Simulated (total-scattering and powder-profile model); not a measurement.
# Cr₂B₃: the same powder, randomly packed and textured

Cr₂B₃ (space group Cmcm, No. 63), with a = 3.026 Å, b = 18.115 Å and c = 2.954 Å. The lines were simulated for Cu Kα₁ and Kα₂ radiation, once for crystallites that point in all directions alike and once for a sample with a preferred orientation. Lines that stand closer than their width are drawn as one, and each pattern is scaled to its own strongest.

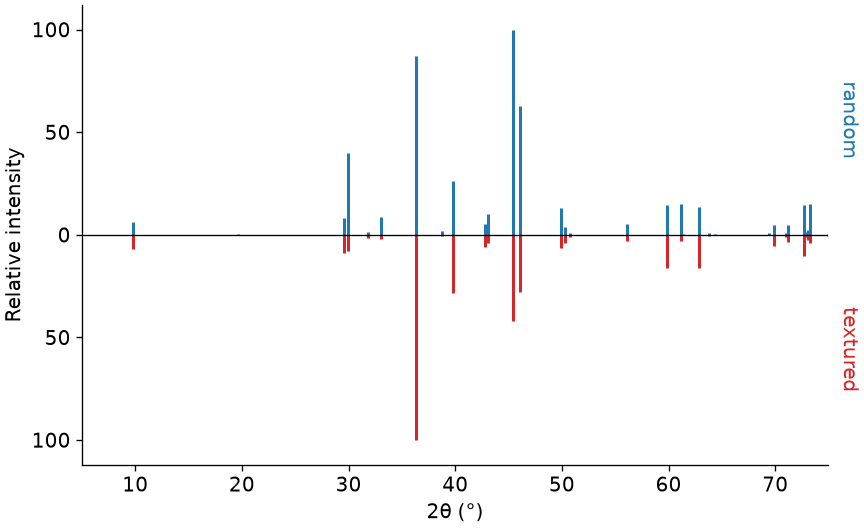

(131) at 45.4° changes most, from 100 % to 42 % of the strongest peak. The texture follows the March–Dollase function with parameter 1.5, over 1: crystallites lie mostly with (110) planes standing on the sample's surface, as needles do, and reflections of planes near to (110) lose.
